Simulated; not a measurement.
## Rb2PdC2: single-point calculation

Rb2PdC2 (5 atoms in the cell), computed with DFT, PBE, plane waves, PAW, no spin polarisation.

The structure derives from an entry of the Crystallography Open Database. Figures and captions count atoms from 1; the log counts them from 0 in places.

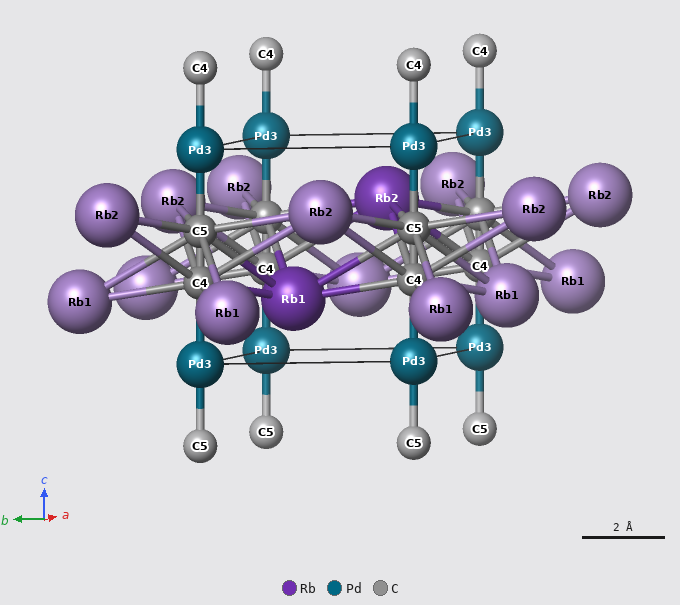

Fig. 1: The input geometry (ball-and-stick view of the cell of the calculation, seen at an oblique angle; neighbours outside the cell are drawn fainter; atoms are numbered from 1 in the order of the input). An atom can appear more than once, as a periodic image.

### Input file
```yaml
crystal:
  lattice:
    - [5.362256594391, 5.003876726696e-11, -1.352872590146e-34]
    - [-2.681128297239, 4.643850432329, -6.353295891424e-34]
    - [-1.335375033764e-34, -8.012250202583e-34, 5.280601852815]
  atoms:
    - { symbol: Rb, position: [0.3333333333333, 0.6666666666667, 0.2796471771534] }
    - { symbol: Rb, position: [0.6666666666667, 0.3333333333333, 0.7203528228466] }
    - { symbol: Pd, position: [-7.022126286355e-36, -8.646848811257e-37, 4.099993453004e-20] }
    - { symbol: C, position: [6.416830554839e-35, 1.945540982634e-35, 0.3799072416932] }
    - { symbol: C, position: [-4.923952587492e-35, -2.464351911371e-35, 0.6200927583068] }
basis:
  ecutwfc: 420
  ecutrho_ratio: 4
kpoints:
  mp_grid: { grid: [6, 6, 4] }
hamiltonian:
  xc: pbe
scf:
  occupations: { method: gaussian, width: 0.05 }
output:
  forces: true
  stress: true
  write_density: true
  write_potential: true
  elf: true
  volumetric_format: npy
accuracy: high
```

Launch command:
```bash
dft run input.yaml --threads 4 --pin off --max-ram 8192MiB --backend cpu --events-out ev --progress --plain --runs-dir out
```

### Log
```
Engine: dft, aarch64-unknown-linux-gnu
Pseudopotentials: kind: paw
Pseudopotential: Rb, paw, valence charge 9, recommended cutoff 420 eV (normal), Rb.paw
Pseudopotential: Pd, paw, valence charge 18, recommended cutoff 420 eV (normal), Pd.paw
Pseudopotential: C, paw, valence charge 4, recommended cutoff 420 eV (normal), C.paw
Functional definition: PBE
  parameter kappa = 0.804
  parameter beta = 0.06672455060314922
  exchange = pbe_x(kappa = kappa, mu = beta*pi^2/3)
  correlation = pbe_c(beta = beta)
Crystal: 5 atoms, lattice volume = 131.495 Å³
Basis set: ecut = 420 eV, 2567 PW (Γ), exchange–correlation on 90×90×90 points (8 copies of the dense FFT grid, shifted against one another)
Bands: 27, of which v1, the nominal top of the filled ones, is band 22 counted from 1 (21 counted from 0)
Symmetry: 12 space group operations
Space group: P-3m1 (ITA 164), of the structure as read, at distance tolerance 5.1e-5 Å
k-points: 24 of 144
Non-local potential: Rb, projectors of the file, l = 0: 3, l = 1: 2, l = 2: 2
Non-local potential: Pd, projectors of the file, l = 0: 2, l = 1: 2, l = 2: 2, l = 3: 1
Non-local potential: C, projectors of the file, l = 0: 2, l = 1: 2, l = 2: 1
PAW form: soft (Blöchl's): semilocal exchange-correlation on the pseudo side does not see the compensation charge
PAW one-centre angular grid: Rb, 110 points (default); XC on 64 Gauss nodes
PAW one-centre angular grid: Pd, 590 points (default); XC on 64 Gauss nodes
PAW one-centre angular grid: C, 110 points (default); XC on 64 Gauss nodes
Initial density: superposition of atomic densities (neutral atoms: chi_scale 0, normalization atom), corrected by the library's trained network
Initial wavefunctions: pseudopotential atomic-orbital guess
Functional: x = pbe(κ = 0.804, μ = 0.2195149727645171), c = pbe(β = 0.06672455060314922)
SCF iter   1: F=—  HF=-14009.276101 eV  |F-HF|=—  |Δ(HF+E_count)|=         —  Δρ=1.28e-3  dr2=1.15e-3  ethr=1.77e-3  ⟨swp⟩=6.4  Hψ=3026  notcnv=0
preconditioner: auto → Resta (q_TF=auto, 2.273 Å⁻¹)  ε∞=4.3  [insulator: Δε(μ)=1.557 eV  Ē_g=10.135 eV  σ=0.050 eV  W_gap=1.00  n_scr=20 (ndim 8)  ℏωp=18.3 eV  f_vac=0.126  D(μ)=0.00/eV (n_scr^D=0)  ε∞_Penn≈4.3]
SCF iter   2: F=—  HF=-14009.279150 eV  |F-HF|=—  |Δ(HF+E_count)|=   3.05e-3  Δρ=5.68e-4  dr2=2.34e-4  ethr=2.61e-6  ⟨swp⟩=2.7  Hψ=1445  notcnv=0
SCF iter   3: F=—  HF=-14009.279761 eV  |F-HF|=—  |Δ(HF+E_count)|=   6.11e-4  Δρ=2.71e-4  dr2=1.09e-4  ethr=5.31e-7  ⟨swp⟩=2.0  Hψ=1104  notcnv=0
SCF iter   4: F=—  HF=-14009.279889 eV  |F-HF|=—  |Δ(HF+E_count)|=   1.28e-4  Δρ=1.08e-4  dr2=1.63e-5  ethr=2.49e-7  ⟨swp⟩=2.0  Hψ=840  notcnv=0
SCF iter   5: F=—  HF=-14009.279896 eV  |F-HF|=—  |Δ(HF+E_count)|=   7.40e-6  Δρ=2.46e-5  dr2=2.38e-6  ethr=3.71e-8  ⟨swp⟩=2.2  Hψ=888  notcnv=0
SCF iter   6: F=—  HF=-14009.279898 eV  |F-HF|=—  |Δ(HF+E_count)|=   1.57e-6  Δρ=1.10e-5  dr2=2.88e-7  ethr=5.41e-9  ⟨swp⟩=2.0  Hψ=834  notcnv=0
iter 7 met the thresholds in force, and the SCF goes on for the forces or the stress (scf.convergence.dr2_threshold)
SCF iter   7: F=-14009.279898 eV  HF=-14009.279898 eV  |F-HF|=2.94e-8  |Δ(HF+E_count)|=   4.09e-7  Δρ=4.93e-6  dr2=4.84e-8  ethr=2.27e-10  ⟨swp⟩=14.2  Hψ=5349  notcnv=0
SCF iter   8: F=—  HF=-14009.279898 eV  |F-HF|=—  |Δ(HF+E_count)|=   5.79e-8  Δρ=7.35e-7  dr2=9.11e-10  ethr=1.10e-10  ⟨swp⟩=2.1  Hψ=961  notcnv=0
SCF iter   9: F=—  HF=-14009.279898 eV  |F-HF|=—  |Δ(HF+E_count)|=   7.09e-9  Δρ=2.06e-7  dr2=6.15e-11  ethr=2.07e-12  ⟨swp⟩=2.1  Hψ=1022  notcnv=0
SCF iter  10: F=-14009.279898 eV  HF=-14009.279898 eV  |F-HF|=0.00e0  |Δ(HF+E_count)|=  1.35e-10  Δρ=2.99e-8  dr2=1.58e-12  ethr=1.00e-12  ⟨swp⟩=7.4  Hψ=3239  notcnv=0
SCF 1 converged in 10 iterations: F = -14009.279898 eV  dr2 = 1.58e-12
  greatest PAW one-centre occupation: 0.999 electrons in one spin orbital (limit 2), on the Pd atom at site 2 (counted from 0), in its partial waves of l = 0
```

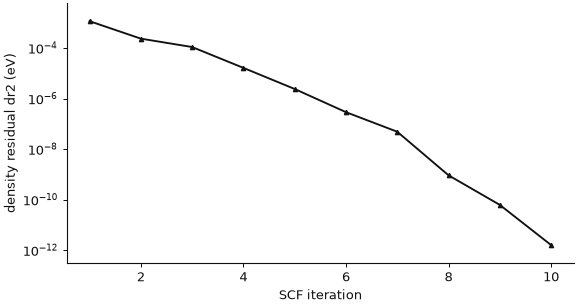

Fig. 2: Convergence of the self-consistent field: density residual dr2 against the SCF iteration. The residual falls at every step.

```
SCF converged after 10 iterations
Free energy (F): -14009.279898 eV
Harris-Foulkes:  -14009.279898 eV  (|F-HF|=0.00e0)
Internal energy: -14009.279898 eV  (E = F + TS)
E sigma→0 (E₀):  -14009.279898 eV
Fermi energy:    6.261383 eV
--- Per-component energies (eV) ---
  E_band       = -523.166487
  E_kinetic    = 1075.741907
  E_local      = -4962.982362  (includes V_loc(G=0)·N_el)
  E_nonlocal   = 618.118303
  E_hartree    = 1883.304725
  E_xc         = -525.768795
  E_vxc        = -603.944225  (∫ρ·V_xc dr)
  E_paw        = -9184.263015  (= ΣΔE_a)
  E_vpaw       = -416.709803  (= ΣTr[D̂ρ^β])
  E_aug_tail   = 0.000220  (compensation charges beyond the density's cutoff)
  E_ewald      = -2913.430881
  E_smearing   = -0.000000  (= −TS)
  E_closure    = -0.000000  (closes the sum)
  Σ components = -14009.279898   (vs F -14009.279898, Δ=0.00e0)
--- Forces (eV/Å), atoms counted from 1 ---
  atom   1  Rb    -0.00000000    -0.00000000     0.00079144
  atom   2  Rb     0.00000000     0.00000000    -0.00079144
  atom   3  Pd    -0.00000000    -0.00000000     0.00000000
  atom   4  C     -0.00000000    -0.00000000    -0.00237735
  atom   5  C      0.00000000     0.00000000     0.00237735
  max |Σ_I F_I| component: 6.94e-18 eV/Å
--- Stress (GPa, compression-positive) ---
        0.969407      -0.000000      -0.000000
       -0.000000       0.969407       0.000000
       -0.000000       0.000000       0.984717
  P = ⅓ Tr σ = 0.9745 GPa (9.745 kbar)
--- Band table (eV; the first three rows and the last of 24) ---
  k-point 0: bands = ["-77.6048", "-43.6411", "-43.2056", "-43.2056", "-21.4118", "-21.3340", "-7.5809", "-5.7306", "-5.6036", "-5.6036", "-5.3915", "-5.3629", "-5.3629", "0.4813", "0.7993", "3.1193", "3.1193", "3.6075", "3.6075", "4.0987", "4.3563", "4.3563", "9.2357", "9.2566", "10.4894", "10.4894", "10.6594"]
  k-point 1: bands = ["-77.6048", "-43.6412", "-43.2056", "-43.2056", "-21.4036", "-21.3416", "-7.5258", "-5.6966", "-5.5738", "-5.5738", "-5.4582", "-5.3911", "-5.3911", "-0.8352", "2.4425", "2.5052", "2.5052", "4.2253", "4.3475", "4.3475", "4.6045", "4.6045", "8.8411", "8.8411", "9.1381", "9.8636", "11.2672"]
  k-point 2: bands = ["-77.6048", "-43.6412", "-43.2056", "-43.2056", "-21.3924", "-21.3522", "-7.4681", "-5.5972", "-5.5891", "-5.5286", "-5.5286", "-5.4347", "-5.4347", "-1.4032", "2.2246", "2.2246", "3.4549", "4.3017", "4.3466", "4.3466", "5.4625", "5.4625", "7.8215", "7.8215", "9.2338", "9.9820", "11.2910"]
  k-point 23: bands = ["-77.6048", "-43.6412", "-43.2056", "-43.2056", "-21.3703", "-21.3703", "-7.5675", "-5.7984", "-5.7984", "-5.4670", "-5.3913", "-5.3289", "-5.3289", "-1.2770", "2.2517", "2.2517", "3.6444", "4.3556", "4.3556", "4.7464", "5.4319", "5.4319", "7.5443", "7.5443", "10.1772", "10.1772", "10.7646"]
```

### File rho_z.tsv
```
# z_ang	rho[e/angstrom^3]
# format = dft-planar-average/11
# lattice	5.362256594	0.000000000	0.000000000
# lattice	-2.681128297	4.643850432	-0.000000000
# lattice	-0.000000000	-0.000000000	5.280601853
# sites	5
# site	37	-0.000000000	3.095900288	1.476705402
# site	37	2.681128297	1.547950144	3.803896451
# site	46	-0.000000000	-0.000000000	0.000000000
# site	6	0.000000000	-0.000000000	2.006138884
# site	6	-0.000000000	-0.000000000	3.274462968
0.000000	7.054290e-1
0.117347	6.843676e-1
0.234693	6.208880e-1
0.352040	5.209867e-1
0.469387	4.059372e-1
0.586734	3.069066e-1
0.704080	2.476233e-1
0.821427	2.311618e-1
0.938774	2.427584e-1
1.056120	2.645709e-1
1.173467	2.861029e-1
1.290814	3.040783e-1
1.408160	3.191906e-1
1.525507	3.323962e-1
1.642854	3.408929e-1
1.760201	3.387399e-1
1.877547	3.226629e-1
1.994894	2.962739e-1
2.112241	2.669735e-1
2.229587	2.396920e-1
2.346934	2.162467e-1
2.464281	1.985750e-1
2.581628	1.890636e-1
2.698974	1.890636e-1
2.816321	1.985750e-1
2.933668	2.162467e-1
3.051014	2.396920e-1
3.168361	2.669735e-1
3.285708	2.962739e-1
3.403055	3.226629e-1
3.520401	3.387399e-1
3.637748	3.408929e-1
3.755095	3.323962e-1
3.872441	3.191906e-1
3.989788	3.040783e-1
4.107135	2.861029e-1
4.224481	2.645709e-1
4.341828	2.427584e-1
4.459175	2.311618e-1
4.576522	2.476233e-1
4.693868	3.069066e-1
4.811215	4.059372e-1
4.928562	5.209867e-1
5.045908	6.208880e-1
5.163255	6.843676e-1
```

### File v_z.tsv
```
# z_ang	v_es[eV]	v_tot[eV]
# format = dft-planar-average/11
# xc	pbe
# density_cutoff_ev	1680
# datasets	Rb=:simpson_from_first_knot:soft	Pd=:simpson_from_first_knot:soft	C=:simpson_from_first_knot:soft
# lattice	5.362256594	0.000000000	0.000000000
# lattice	-2.681128297	4.643850432	-0.000000000
# lattice	-0.000000000	-0.000000000	5.280601853
# sites	5
# site	37	-0.000000000	3.095900288	1.476705402
# site	37	2.681128297	1.547950144	3.803896451
# site	46	-0.000000000	-0.000000000	0.000000000
# site	6	0.000000000	-0.000000000	2.006138884
# site	6	-0.000000000	-0.000000000	3.274462968
0.000000	2.454433e0	-5.627463e0
0.117347	2.581426e0	-5.492261e0
0.234693	2.919795e0	-5.128032e0
0.352040	3.369793e0	-4.634585e0
0.469387	3.834719e0	-4.110180e0
0.586734	4.223291e0	-3.657501e0
0.704080	4.405591e0	-3.421143e0
0.821427	4.214379e0	-3.603433e0
0.938774	3.529582e0	-4.395506e0
1.056120	2.417031e0	-5.708288e0
1.173467	1.138088e0	-7.174027e0
1.290814	-4.216253e-2	-8.523373e0
1.408160	-9.776544e-1	-9.616296e0
1.525507	-1.577645e0	-1.029358e1
1.642854	-1.726534e0	-1.043856e1
1.760201	-1.372398e0	-1.003262e1
1.877547	-5.605088e-1	-9.109018e0
1.994894	6.002386e-1	-7.776598e0
2.112241	1.950097e0	-6.219123e0
2.229587	3.292341e0	-4.662810e0
2.346934	4.466192e0	-3.291822e0
2.464281	5.374267e0	-2.224395e0
2.581628	5.910740e0	-1.598239e0
2.698974	5.910740e0	-1.598239e0
2.816321	5.374267e0	-2.224395e0
2.933668	4.466192e0	-3.291822e0
3.051014	3.292341e0	-4.662810e0
3.168361	1.950097e0	-6.219123e0
3.285708	6.002386e-1	-7.776598e0
3.403055	-5.605088e-1	-9.109018e0
3.520401	-1.372398e0	-1.003262e1
3.637748	-1.726534e0	-1.043856e1
3.755095	-1.577645e0	-1.029358e1
3.872441	-9.776544e-1	-9.616296e0
3.989788	-4.216253e-2	-8.523373e0
4.107135	1.138088e0	-7.174027e0
4.224481	2.417031e0	-5.708288e0
4.341828	3.529582e0	-4.395506e0
4.459175	4.214379e0	-3.603433e0
4.576522	4.405591e0	-3.421143e0
4.693868	4.223291e0	-3.657501e0
4.811215	3.834719e0	-4.110180e0
4.928562	3.369793e0	-4.634585e0
5.045908	2.919795e0	-5.128032e0
5.163255	2.581426e0	-5.492261e0
```

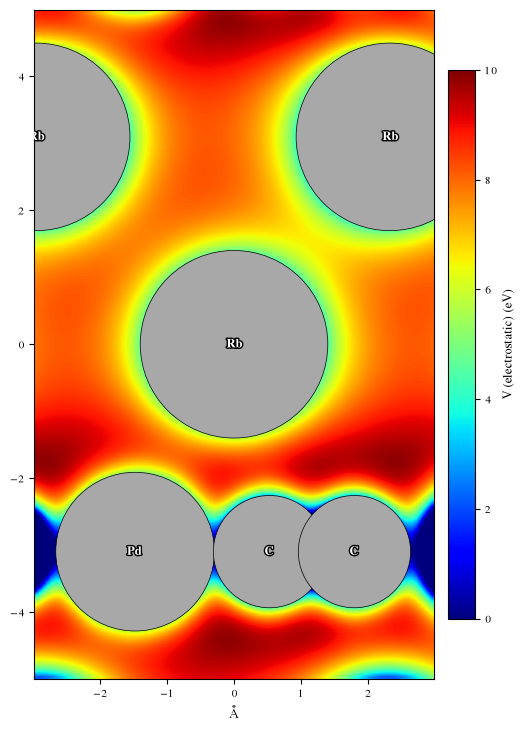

Fig. 3: Electrostatic potential (local pseudopotential plus Hartree) felt by an electron on the (110) plane of the conventional cell. Grey discs, where drawn, cover atomic cores. Atoms in the plane: Rb, Pd and C. Outside the cores the potential energy rises away from the atoms and is highest about 1.5 Å from the nearest atoms; outside the discs it spans about 9 eV, and its zero is arbitrary. Core electrons are frozen (PAW), so the fields are smoothed inside the atomic spheres.

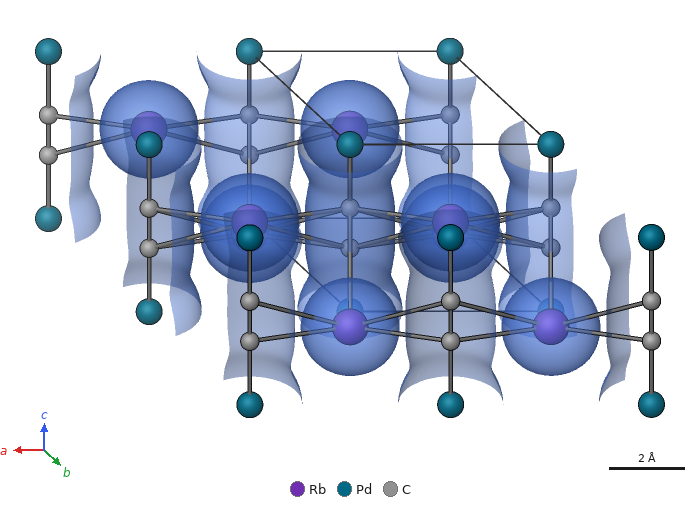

Fig. 4: Isosurface of the valence charge density (pseudo) at 0.15 e/Å³ (blue), seen at an oblique angle. Sticks mark near contacts. The outline is the cell set on symmetry axes. At this value the density is joined into chains; it holds about 90 % of the electrons treated as valence (semicore included). It is pinched off along the Rb–C (3.14 Å) and Rb–C (3.58 Å) contacts. On the grid the lowest density along these lines, outside the cores, is 2.6 e/Å³ (C–C, 1.27 Å), 0.85 e/Å³ (Pd–C, 2.01 Å), 0.09 e/Å³ (Rb–C, 3.14 Å) and 0.06 e/Å³ (Rb–C, 3.58 Å).

### Results in brief

- outcome: converged
- space group (tolerance 0.01 Å): P-3m1 (164)
- electrons treated: 44
- free energy: −14009.2799 eV
- Fermi energy: 6.261 eV
- gap on the k-point mesh: 1.58 eV
- pressure: 0.97 GPa
- largest force (length of the vector): 0.002 eV/Å
- hardware: 4 threads of Arm Neoverse V1, 24 GiB of memory available, shared host
- wall time: 2.4 s (CPU time 8.8 s)
- peak memory: 0.49 GiB

Settings chosen away from the usual ones: accuracy = "high".
